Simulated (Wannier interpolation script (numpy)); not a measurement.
# The intrinsic spin Hall effect of YAu

YAu (space group Pm3̄m, No. 221), a = 3.559 Å. The run is a PBEsol calculation with spin–orbit coupling in the unnamed code; Wannier functions (4 × 4 × 4 k-points) carry it to the 72 × 72 × 72 points of the sum, with Fermi occupations at 100 K. In σ^z_xy the upper letter is the direction of the spin, the lower ones those of current and field. The unit, (ħ/e) S/cm, gives half the numbers of ħ/2e. In this cubic crystal one number holds for every such set of perpendicular axes, up to the sign.

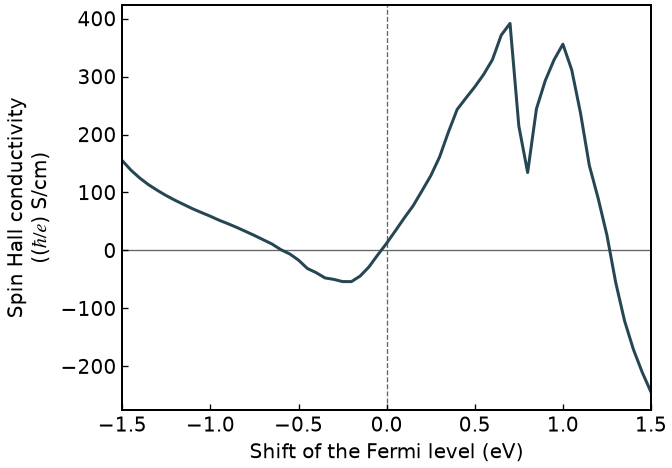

At the Fermi level the spin Hall conductivity is 12 (ħ/e) S/cm. It is sensitive to the filling: within 0.1 eV to either side it ranges from −28 to 56 (ħ/e) S/cm. The curve crosses zero at about −0.60, −0.05 and +1.25 eV. The curve lies farthest from zero at +0.70 eV, with 392 (ħ/e) S/cm. Quantum ESPRESSO, with its own potentials, gives 8 (ħ/e) S/cm for the same cell, so the digits say more than the method can. Small kinks in the curve can come from the finite mesh. The shift moves the filling alone; the bands stay those of the pure crystal. Impurity scattering (skew scattering, side jump) isn't included.

Cost of the run (Wannier interpolation script, sums over meshes up to 72×72×72, PBEsol, spin-orbit, YAu, 2 atoms, k-mesh 4×4×4, cutoff 420 eV): 53 s of wall time on 2 threads of Arm Neoverse V2, shared host. The earlier runs whose files it reads are not counted.
